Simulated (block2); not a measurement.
**DMRG/STO-3G run of SnS (SMILES [S][Sn])**

What is the energy change on altering one bond length of SnS at DMRG/STO-3G? Input form: a Python script.

The results are computed with block2 0.5.4.

4 further runs of the same task are left out: 1 that didn't finish, 3 set aside as unsound or not needed. Runs told in other sessions of the task aren't counted.

**1. Starting point**

SnS: 2 atoms, total charge 0, spin state singlet. As SMILES, `[S][Sn]`. Geometry: the measured bond length.

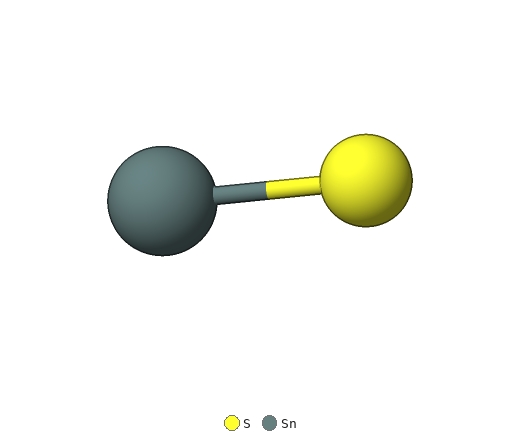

Viewed from a chosen angle; sulfur yellow, tin teal.

**2. A single-point energy at DMRG/STO-3G**

The input, dmrg.py:

```python
import numpy as np
from pyscf import cc, dft, gto, mcscf, mp, scf
from pyblock2._pyscf.ao2mo import integrals as itg
from pyblock2.driver.core import DMRGDriver, SymmetryTypes

mol = gto.M(atom="""
S
Sn 1 2.209026
""", basis="sto-3g", spin=0, verbose=4)
print("nao                           : %d" % (mol.nao))
mf = scf.RHF(mol)
mf.conv_tol = 1e-10
mf.max_cycle = 200
mf.kernel()
if not mf.converged:
    mf = mf.newton().run(mf.mo_coeff, mf.mo_occ)
print(f"E(SCF)                        : {mf.e_tot:.10f}")
ref = mf
pt = mp.MP2(ref, frozen=23).run()
mycc = cc.CCSD(ref, frozen=23)
mycc.max_cycle = 150
mycc.kernel()
print(f"MP2 total energy              : {pt.e_tot:.10f}")
if mycc.converged:
    print(f"CCSD total energy             : {mycc.e_tot:.10f}")
    print("E(CCSD(T))                    : %.10f" % (mycc.e_tot + mycc.ccsd_t()))
    print(f"T1 diagnostic                 : {mycc.get_t1_diagnostic():.4f}")
ks = dft.RKS(mol, xc="wb97x").set(conv_tol=1e-9, verbose=3).run()
if ks.converged:
    print("E(wB97X)                      : %.8f" % (ks.e_tot))
ks = dft.RKS(mol, xc="tpss").set(conv_tol=1e-9, verbose=3).run()
if ks.converged:
    print(f"E(TPSS)                       : {ks.e_tot:.8f}")
ks = dft.RKS(mol, xc="r2scan").set(conv_tol=1e-9, verbose=3).run()
if ks.converged:
    print(f"E(r2SCAN)                     : {ks.e_tot:.8f}")
ks = dft.RKS(mol, xc="m062x").set(conv_tol=1e-9, verbose=3).run()
if ks.converged:
    print("E(M06-2X)                     : %.8f" % (ks.e_tot))
ks = dft.RKS(mol, xc="pbe").set(conv_tol=1e-9, verbose=3).run()
if ks.converged:
    print("E(PBE)                        : %.8f" % (ks.e_tot))
occ_no, mo = mcscf.addons.make_natural_orbitals(mp.MP2(mf, frozen=23).run())
mf.mo_coeff = mo
ncas, n_elec, spin, ecore, h1e, g2e, orb_sym = itg.get_rhf_integrals(mf, ncore=23, ncas=13, pg_symm=False, g2e_symm=1)
drv = DMRGDriver(scratch="./tmp", symm_type=SymmetryTypes.SU2, stack_mem=1500 << 20, n_threads=1)
idx = drv.orbital_reordering(h1e, g2e, method="gaopt")
print("orbital order:", idx.tolist())
h1e = h1e[np.ix_(idx, idx)]
g2e = g2e[np.ix_(idx, idx, idx, idx)]
orb_sym = np.array(orb_sym)[idx]
drv.initialize_system(n_sites=ncas, n_elec=n_elec, spin=spin, orb_sym=orb_sym)
mpo = drv.get_qc_mpo(h1e=h1e, g2e=g2e, ecore=ecore, iprint=1)
mps = drv.get_random_mps(tag="GS", bond_dim=25, nroots=1)
bond_dims = [25] * 3 + [50] * 4 + [100] * 2
noises = [0.0001] * 3 + [0.0001] * 4 + [1e-05] * 2 + [0]
thrds = [1e-09] * 9
e = drv.dmrg(mpo, mps, n_sweeps=15, tol=1e-06, bond_dims=bond_dims, noises=noises, thrds=thrds, iprint=2)
ms, dws, es = drv.get_dmrg_results()
print("max discarded weight          : %.3e" % (dws[-1]))
print(f"total energy                  : {e:.10f}")
dm1 = drv.get_1pdm(mps)
print("NOONs                         :", np.round(np.linalg.eigvalsh(dm1)[::-1], 5).tolist())
c_act = mf.mo_coeff[:, 23:36][:, idx]
dm_ao = c_act @ dm1 @ c_act.T + 2 * mf.mo_coeff[:, :23] @ mf.mo_coeff[:, :23].T
print("dipole / D                    :", np.round(scf.hf.dip_moment(mol, dm_ao, verbose=0), 4).tolist())
print("max block entropy             : %.4f" % (max(drv.get_bipartite_entanglement(mps))))
csf, coef = drv.get_csf_coefficients(mps, cutoff=0.1, iprint=1)
print(f"leading coefficient squared   : {np.max(np.abs(coef)) ** 2:.4f}")
ci = mcscf.CASCI(mf, 13, (10, 10))
ci.fix_spin_(ss=0)
ci.fcisolver.conv_tol = 1e-10
ci.fcisolver.max_cycle = 200
ci.kernel()
print("FCI energy                    : %.10f" % (ci.e_tot))
```

The run is started by

```sh
$ python dmrg.py
```

Log:

```text
[INPUT] verbose = 4
[INPUT] num. atoms = 2
[INPUT] num. electrons = 66
[INPUT] charge = 0
[INPUT] spin (= nelec alpha-beta = 2S) = 0
[INPUT] symmetry False subgroup None
[INPUT] Mole.unit = angstrom
[INPUT] Symbol           X                Y                Z      unit          X                Y                Z       unit  Magmom
[INPUT]  1 S      0.000000000000   0.000000000000   0.000000000000 AA    0.000000000000   0.000000000000   0.000000000000 Bohr   0.0
[INPUT]  2 Sn     2.209026000000   0.000000000000   0.000000000000 AA    4.174454142043   0.000000000000   0.000000000000 Bohr   0.0

nuclear repulsion = 191.641822566145
number of shells = 16
number of NR pGTOs = 108
number of NR cGTOs = 36
basis = sto-3g
ecp = {}
CPU time:         0.62
nao                           : 36

******** <class 'pyscf.scf.hf.RHF'> ********
method = RHF
initial guess = minao
damping factor = 0
level_shift factor = 0
DIIS = <class 'pyscf.scf.diis.CDIIS'>
diis_start_cycle = 1
diis_space = 8
diis_damp = 0
SCF conv_tol = 1e-10
SCF conv_tol_grad = None
SCF max_cycles = 200
direct_scf = True
direct_scf_tol = 1e-13
chkfile to save SCF result = tmp2_i041kv
max_memory 1800 MB (current use 107 MB)
Set gradient conv threshold to 1e-05
Initial guess from minao.
init E= -6339.21625331582
  HOMO = -0.517101646168034  LUMO = -0.289929539726317  gap/eV = 6.18167
cycle= 1 E= -6356.440701263  delta_E= -17.2  |g|= 0.204  |ddm|= 2.27
  HOMO = -0.194082263133521  LUMO = 0.18915795725854  gap/eV = 10.42850
cycle= 2 E= -6356.44932601682  delta_E= -0.00862  |g|= 0.0233  |ddm|= 0.251
  HOMO = -0.197620786736545  LUMO = 0.186784602043536  gap/eV = 10.46020
cycle= 3 E= -6356.44963644864  delta_E= -0.00031  |g|= 0.00501  |ddm|= 0.064
  HOMO = -0.197866131020536  LUMO = 0.18652894007761  gap/eV = 10.45992
cycle= 4 E= -6356.4496654536  delta_E= -2.9e-05  |g|= 0.00279  |ddm|= 0.0225
  HOMO = -0.19778575602476  LUMO = 0.186423830396709  gap/eV = 10.45488
cycle= 5 E= -6356.44966992392  delta_E= -4.47e-06  |g|= 0.00111  |ddm|= 0.00679
  HOMO = -0.197645080993326  LUMO = 0.186442913932452  gap/eV = 10.45157
cycle= 6 E= -6356.44967215951  delta_E= -2.24e-06  |g|= 0.000356  |ddm|= 0.00712
  HOMO = -0.197600200733956  LUMO = 0.186436999401311  gap/eV = 10.45018
cycle= 7 E= -6356.44967227899  delta_E= -1.19e-07  |g|= 1.64e-05  |ddm|= 0.00185
  HOMO = -0.197600303122238  LUMO = 0.186436625740607  gap/eV = 10.45018
cycle= 8 E= -6356.44967227922  delta_E= -2.26e-10  |g|= 1.72e-06  |ddm|= 6.71e-05
  HOMO = -0.197600311194743  LUMO = 0.186436571904407  gap/eV = 10.45018
cycle= 9 E= -6356.44967227922  delta_E= -2.73e-12  |g|= 2.53e-07  |ddm|= 4.55e-06
  HOMO = -0.197600299634681  LUMO = 0.18643658978554  gap/eV = 10.45018
Extra cycle  E= -6356.44967227922  delta_E= 1.82e-12  |g|= 1.15e-07  |ddm|= 6.22e-07
converged SCF energy = -6356.44967227922
E(SCF)                        : -6356.4496722792

******** <class 'pyscf.mp.mp2.RMP2'> ********
nocc = 10, nmo = 13
frozen orbitals 23
max_memory 1800 MB (current use 123 MB)
E(RMP2) = -6356.54363865823  E_corr = -0.0939663790127126
E(SCS-RMP2) = -6356.54156388256  E_corr = -0.0918916033471373
E_corr(same-spin) = -0.0240785209247513
E_corr(oppo-spin) = -0.0698878580879613

******** <class 'pyscf.cc.ccsd.CCSD'> ********
CC2 = 0
CCSD nocc = 10, nmo = 13
frozen orbitals 23
max_cycle = 150
direct = 0
conv_tol = 1e-07
conv_tol_normt = 1e-05
diis_space = 6
diis_start_cycle = 0
diis_start_energy_diff = 1e+09
max_memory 1800 MB (current use 123 MB)
Init t2, MP2 energy = -6356.54363866545  E_corr(MP2) -0.0939663862331468
Init E_corr(CCSD) = -0.0939663862331548
cycle = 1  E_corr(CCSD) = -0.0774102879000546  dE = 0.0165560983  norm(t1,t2) = 0.146988
cycle = 2  E_corr(CCSD) = -0.0960680124977908  dE = -0.0186577246  norm(t1,t2) = 0.0704104
cycle = 3  E_corr(CCSD) = -0.0910913338926023  dE = 0.00497667861  norm(t1,t2) = 0.0463864
cycle = 4  E_corr(CCSD) = -0.0927892180961619  dE = -0.0016978842  norm(t1,t2) = 0.0118708
cycle = 5  E_corr(CCSD) = -0.0929435646699358  dE = -0.000154346574  norm(t1,t2) = 0.00198684
cycle = 6  E_corr(CCSD) = -0.0928798295382672  dE = 6.37351317e-05  norm(t1,t2) = 0.000599872
cycle = 7  E_corr(CCSD) = -0.0928835944767509  dE = -3.76493848e-06  norm(t1,t2) = 0.000147626
cycle = 8  E_corr(CCSD) = -0.0928866196164223  dE = -3.02513967e-06  norm(t1,t2) = 2.58872e-05
cycle = 9  E_corr(CCSD) = -0.0928865009615873  dE = 1.18654835e-07  norm(t1,t2) = 2.82397e-06
cycle = 10  E_corr(CCSD) = -0.0928865542487199  dE = -5.32871325e-08  norm(t1,t2) = 6.14197e-07
CCSD converged
E(CCSD) = -6356.542558833467  E_corr = -0.09288655424871986
MP2 total energy              : -6356.5436386582
CCSD total energy             : -6356.5425588335
CCSD(T) correction = -0.011999549954928
E(CCSD(T))                    : -6356.5545583834
T1 diagnostic                 : 0.0333
radial grids:
    Treutler-Ahlrichs [JCP 102, 346 (1995); DOI:10.1063/1.469408] (M4) radial grids

becke partition: Becke, JCP 88, 2547 (1988); DOI:10.1063/1.454033
pruning grids: <function nwchem_prune at 0xef28314ba980>
grids dens level: 3
symmetrized grids: False
atomic radii adjust function: <function treutler_atomic_radii_adjust at 0xef28314ba8e0>
tot grids = 40840
converged SCF energy = -6359.23489644754
E(wB97X)                      : -6359.23489645
radial grids:
    Treutler-Ahlrichs [JCP 102, 346 (1995); DOI:10.1063/1.469408] (M4) radial grids

becke partition: Becke, JCP 88, 2547 (1988); DOI:10.1063/1.454033
pruning grids: <function nwchem_prune at 0xef28314ba980>
grids dens level: 3
symmetrized grids: False
[... 13 lines left out ...]
converged SCF energy = -6359.27077894313
[... 34 lines left out ...]
integral cutoff error =  0.0
[... 39 lines left out ...]
 --> Site =    3-   4 .. Mmps =   25 Ndav =  17 E =  -6355.7774874953 Error = 5.42e-06 FLOPS = 6.84e+08 Tdav = 0.01 T = 0.07
[... 3 lines left out ...]
 --> Site =    7-   8 .. Mmps =   25 Ndav =   5 E =  -6356.4168654643 Error = 5.56e-10 FLOPS = 7.68e+08 Tdav = 0.00 T = 0.04
[... 3 lines left out ...]
 --> Site =   11-  12 .. Mmps =   13 Ndav =   1 E =  -6356.4169403457 Error = 7.39e-21 FLOPS = 9.38e+07 Tdav = 0.00 T = 0.01
[... 12 lines left out ...]
 <-- Site =    8-   9 .. Mmps =   25 Ndav =   2 E =  -6356.4169403474 Error = 1.87e-10 FLOPS = 1.01e+09 Tdav = 0.00 T = 0.02
[... 3 lines left out ...]
 <-- Site =    4-   5 .. Mmps =   25 Ndav =  13 E =  -6356.4442843469 Error = 8.33e-06 FLOPS = 1.78e+09 Tdav = 0.01 T = 0.05
[... 3 lines left out ...]
 <-- Site =    0-   1 .. Mmps =   19 Ndav =   1 E =  -6356.5490577837 Error = 3.83e-21 FLOPS = 9.04e+07 Tdav = 0.00 T = 0.01
[... 12 lines left out ...]
 --> Site =    3-   4 .. Mmps =   25 Ndav =  11 E =  -6356.5536840599 Error = 8.39e-05 FLOPS = 1.95e+09 Tdav = 0.01 T = 0.03
[... 3 lines left out ...]
 --> Site =    7-   8 .. Mmps =   25 Ndav =   3 E =  -6356.5546879499 Error = 3.79e-08 FLOPS = 1.72e+09 Tdav = 0.00 T = 0.03
[... 3 lines left out ...]
 --> Site =   11-  12 .. Mmps =   14 Ndav =   1 E =  -6356.5546889589 Error = 1.23e-21 FLOPS = 9.64e+07 Tdav = 0.00 T = 0.01
[... 12 lines left out ...]
 <-- Site =    8-   9 .. Mmps =   40 Ndav =   2 E =  -6356.5546889600 Error = 6.83e-21 FLOPS = 9.61e+08 Tdav = 0.00 T = 0.02
[... 3 lines left out ...]
 <-- Site =    4-   5 .. Mmps =   50 Ndav =   7 E =  -6356.5547559612 Error = 1.06e-06 FLOPS = 2.34e+09 Tdav = 0.02 T = 0.07
[... 3 lines left out ...]
 <-- Site =    0-   1 .. Mmps =   28 Ndav =   1 E =  -6356.5549816335 Error = 2.87e-22 FLOPS = 1.92e+08 Tdav = 0.00 T = 0.01
[... 12 lines left out ...]
 --> Site =    3-   4 .. Mmps =   50 Ndav =   5 E =  -6356.5549826563 Error = 9.80e-07 FLOPS = 2.56e+09 Tdav = 0.01 T = 0.05
[... 3 lines left out ...]
 --> Site =    7-   8 .. Mmps =   50 Ndav =   2 E =  -6356.5550821104 Error = 2.66e-09 FLOPS = 2.66e+09 Tdav = 0.01 T = 0.06
[... 3 lines left out ...]
 --> Site =   11-  12 .. Mmps =   20 Ndav =   1 E =  -6356.5550821090 Error = 4.69e-20 FLOPS = 2.91e+08 Tdav = 0.00 T = 0.01
[... 12 lines left out ...]
 <-- Site =    8-   9 .. Mmps =   50 Ndav =   2 E =  -6356.5550821092 Error = 1.27e-14 FLOPS = 1.82e+09 Tdav = 0.00 T = 0.03
[... 3 lines left out ...]
 <-- Site =    4-   5 .. Mmps =   50 Ndav =   5 E =  -6356.5550872998 Error = 3.64e-06 FLOPS = 3.09e+09 Tdav = 0.03 T = 0.09
[... 3 lines left out ...]
 <-- Site =    0-   1 .. Mmps =   30 Ndav =   1 E =  -6356.5550836380 Error = 1.47e-21 FLOPS = 2.59e+08 Tdav = 0.00 T = 0.01
[... 12 lines left out ...]
 --> Site =    3-   4 .. Mmps =   50 Ndav =   5 E =  -6356.5550852504 Error = 1.30e-06 FLOPS = 2.49e+09 Tdav = 0.01 T = 0.05
[... 3 lines left out ...]
 --> Site =    7-   8 .. Mmps =   50 Ndav =   2 E =  -6356.5550843061 Error = 2.77e-09 FLOPS = 2.66e+09 Tdav = 0.01 T = 0.06
[... 3 lines left out ...]
 --> Site =   11-  12 .. Mmps =   20 Ndav =   1 E =  -6356.5550843040 Error = 3.40e-20 FLOPS = 2.85e+08 Tdav = 0.00 T = 0.01
[... 12 lines left out ...]
 <-- Site =    8-   9 .. Mmps =   60 Ndav =   1 E =  -6356.5550843040 Error = 2.10e-21 FLOPS = 1.71e+09 Tdav = 0.00 T = 0.03
[... 2 lines left out ...]
 <-- Site =    5-   6 .. Mmps =  100 Ndav =   4 E =  -6356.5550859304 Error = 6.96e-09 FLOPS = 3.53e+09 Tdav = 0.07 T = 0.41
 <-- Site =    4-   5 .. Mmps =  100 Ndav =   5 E =  -6356.5550905658 Error = 2.96e-08 FLOPS = 3.44e+09 Tdav = 0.06 T = 0.18
 <-- Site =    3-   4 .. Mmps =  100 Ndav =   5 E =  -6356.5550917300 Error = 5.76e-09 FLOPS = 3.03e+09 Tdav = 0.03 T = 0.11
 <-- Site =    2-   3 .. Mmps =  100 Ndav =   1 E =  -6356.5550917276 Error = 1.57e-10 FLOPS = 1.95e+09 Tdav = 0.00 T = 0.05
 <-- Site =    1-   2 .. Mmps =   87 Ndav =   1 E =  -6356.5550917276 Error = 6.15e-20 FLOPS = 1.12e+09 Tdav = 0.00 T = 0.03
 <-- Site =    0-   1 .. Mmps =   54 Ndav =   1 E =  -6356.5550917276 Error = 9.45e-21 FLOPS = 5.09e+08 Tdav = 0.00 T = 0.02
[... 8 lines left out ...]
Sweep =    8 | Direction =  forward | Bond dimension =  100 | Noise =  1.00e-05 | Dav threshold =  1.00e-09
 --> Site =    0-   1 .. Mmps =    3 Ndav =   1 E =  -6356.5550917276 Error = 0.00e+00 FLOPS = 4.22e+08 Tdav = 0.00 T = 0.00
 --> Site =    1-   2 .. Mmps =   10 Ndav =   1 E =  -6356.5550917276 Error = 0.00e+00 FLOPS = 1.09e+09 Tdav = 0.00 T = 0.02
 --> Site =    2-   3 .. Mmps =   35 Ndav =   1 E =  -6356.5550917276 Error = 0.00e+00 FLOPS = 1.93e+09 Tdav = 0.00 T = 0.04
 --> Site =    3-   4 .. Mmps =  100 Ndav =   2 E =  -6356.5550917301 Error = 9.28e-12 FLOPS = 3.10e+09 Tdav = 0.01 T = 0.07
 --> Site =    4-   5 .. Mmps =  100 Ndav =   3 E =  -6356.5550918040 Error = 3.52e-08 FLOPS = 3.63e+09 Tdav = 0.06 T = 0.19
 --> Site =    5-   6 .. Mmps =  100 Ndav =   4 E =  -6356.5550918498 Error = 2.27e-08 FLOPS = 3.87e+09 Tdav = 0.15 T = 0.54
 --> Site =    6-   7 .. Mmps =  100 Ndav =   3 E =  -6356.5550920134 Error = 1.42e-09 FLOPS = 3.79e+09 Tdav = 0.10 T = 0.49
 --> Site =    7-   8 .. Mmps =  100 Ndav =   2 E =  -6356.5550920117 Error = 1.12e-10 FLOPS = 3.29e+09 Tdav = 0.03 T = 0.14
 --> Site =    8-   9 .. Mmps =  100 Ndav =   2 E =  -6356.5550920122 Error = 8.44e-12 FLOPS = 2.65e+09 Tdav = 0.01 T = 0.09
 --> Site =    9-  10 .. Mmps =  100 Ndav =   1 E =  -6356.5550920122 Error = 1.34e-13 FLOPS = 1.72e+09 Tdav = 0.00 T = 0.05
 --> Site =   10-  11 .. Mmps =   83 Ndav =   1 E =  -6356.5550920122 Error = 5.84e-20 FLOPS = 9.78e+08 Tdav = 0.00 T = 0.03
 --> Site =   11-  12 .. Mmps =   38 Ndav =   1 E =  -6356.5550920122 Error = 2.23e-20 FLOPS = 4.60e+08 Tdav = 0.00 T = 0.02
Time elapsed =      6.909 | E =   -6356.5550920134 | DE = -2.83e-07 | DW = 3.51569e-08
Time sweep =        1.684 | 1.22 GFLOP/SWP
 | Dmem = 2.12 MB (6%) | Imem = 61.7 KB (97%) | Hmem = 46.6 MB | Wmem = 72.5 KB | Pmem = 777 KB
 | Tread = 0.027 | Twrite = 0.014 | Tfpread = 0.026 | Tfpwrite = 0.013 | Tmporead = 0.000
 | data = 9.99 MB | cpsd = 7.73 MB | Tasync = 0.000
 | Trot = 0.075 | Tctr = 0.001 | Tint = 0.001 | Tmid = 0.000 | Tdctr = 0.016 | Tdiag = 0.008 | Tinfo = 0.023
 | Teff = 1.096 | Tprt = 0.067 | Teig = 0.357 | Tblk = 1.566 | Tmve = 0.117 | Tdm = 0.005 | Tsplt = 0.013 | Tsvd = 0.000 | Torth = 0.000

Sweep =    9 | Direction = backward | Bond dimension =  100 | Noise =  0.00e+00 | Dav threshold =  1.00e-07
 <-- Site =   11-  12 .. Mmps =    3 Ndav =   1 E =  -6356.5550920122 Error = 0.00e+00 FLOPS = 4.34e+08 Tdav = 0.00 T = 0.00
 <-- Site =   10-  11 .. Mmps =   10 Ndav =   1 E =  -6356.5550920122 Error = 0.00e+00 FLOPS = 1.11e+09 Tdav = 0.00 T = 0.02
 <-- Site =    9-  10 .. Mmps =   27 Ndav =   1 E =  -6356.5550920122 Error = 6.59e-28 FLOPS = 1.78e+09 Tdav = 0.00 T = 0.04
 <-- Site =    8-   9 .. Mmps =   53 Ndav =   1 E =  -6356.5550920122 Error = 2.70e-26 FLOPS = 2.62e+09 Tdav = 0.00 T = 0.05
 <-- Site =    7-   8 .. Mmps =   69 Ndav =   1 E =  -6356.5550920122 Error = 4.75e-23 FLOPS = 3.05e+09 Tdav = 0.01 T = 0.10
 <-- Site =    6-   7 .. Mmps =   99 Ndav =   1 E =  -6356.5550920122 Error = 9.50e-20 FLOPS = 3.37e+09 Tdav = 0.03 T = 0.37
 <-- Site =    5-   6 .. Mmps =  100 Ndav =   1 E =  -6356.5550920122 Error = 1.04e-18 FLOPS = 3.63e+09 Tdav = 0.04 T = 0.41
 <-- Site =    4-   5 .. Mmps =  100 Ndav =   2 E =  -6356.5550920733 Error = 4.43e-09 FLOPS = 3.62e+09 Tdav = 0.04 T = 0.17
 <-- Site =    3-   4 .. Mmps =  100 Ndav =   1 E =  -6356.5550920621 Error = 7.37e-18 FLOPS = 3.09e+09 Tdav = 0.01 T = 0.08
 <-- Site =    2-   3 .. Mmps =   73 Ndav =   1 E =  -6356.5550920621 Error = 9.48e-20 FLOPS = 2.23e+09 Tdav = 0.00 T = 0.05
 <-- Site =    1-   2 .. Mmps =   35 Ndav =   1 E =  -6356.5550920621 Error = 5.08e-20 FLOPS = 1.12e+09 Tdav = 0.00 T = 0.03
 <-- Site =    0-   1 .. Mmps =    9 Ndav =   1 E =  -6356.5550920621 Error = 1.32e-20 FLOPS = 1.66e+08 Tdav = 0.00 T = 0.01
Time elapsed =      8.238 | E =   -6356.5550920733 | DE = -5.98e-08 | DW = 4.43390e-09
Time sweep =        1.329 | 447 MFLOP/SWP
 | Dmem = 2.06 MB (7%) | Imem = 61.7 KB (97%) | Hmem = 44.0 MB | Wmem = 73.9 KB | Pmem = 0 B
 | Tread = 0.013 | Twrite = 0.012 | Tfpread = 0.012 | Tfpwrite = 0.010 | Tmporead = 0.000
 | data = 7.89 MB | cpsd = 5.92 MB | Tasync = 0.000
 | Trot = 0.062 | Tctr = 0.000 | Tint = 0.000 | Tmid = 0.000 | Tdctr = 0.001 | Tdiag = 0.008 | Tinfo = 0.008
 | Teff = 1.069 | Tprt = 0.000 | Teig = 0.138 | Tblk = 1.242 | Tmve = 0.085 | Tdm = 0.001 | Tsplt = 0.011 | Tsvd = 0.000 | Torth = 0.000

max discarded weight          : 4.434e-09
total energy                  : -6356.5550920733
NOONs                         : [1.99994, 1.99994, 1.99993, 1.99993, 1.99989, 1.99814, 1.97232, 1.94914, 1.89923, 1.89923, 0.12088, 0.12088, 0.04055]
dipole / D                    : [0.4144, 0.0, 0.0]
max block entropy             : 0.4532
DTRIE T =      0.002
Number of CSF =          6 (cutoff =       0.1)
Sum of weights of included CSF =    0.936305287077461

CSF          0 2022202022222  =   -0.922224732367954
CSF          1 +-2220+-22222  =    0.158541347939241
CSF          2 0222202022222  =    0.139658190777212
CSF          3 2022200222222  =    0.139658186764025
CSF          4 +-2+2-2022222  =   -0.104073848121443
CSF          5 202+2-+-22222  =   -0.104073463648232
leading coefficient squared   : 0.8505

******** <class 'pyscf.mcscf.casci.CASCI'> ********
CAS (10e+10e, 13o), ncore = 23, nvir = 0
natorb = False
canonicalization = True
sorting_mo_energy = False
max_memory 1800 MB (current use 287 MB)
******** <class 'pyscf.fci.addons.SpinPenaltyFCISolver'> ********
max. cycles = 200
conv_tol = 1e-10
davidson only = True
linear dependence = 1e-12
level shift = 0.001
max iter space = 12
max_memory 1800 MB
nroots = 1
pspace_size = 400
spin = None
Density matrix diagonal elements [1.99993589 1.99993589 1.99992784 1.99992784 1.99985557 1.99805017
 1.96474233 1.9510069  1.89605623 1.89605623 0.12406091 0.12406091
 0.04638329]
CASCI converged
CASCI E = -6356.55509210879  E(CI) = -98.7518656047760  S^2 = 0.0000000
FCI energy                    : -6356.5550921088
```

Wall time 28 s (1 thread of Arm Neoverse V1, shared host); peak memory 0.3 GiB.

(Continued in part 2 of 2.)
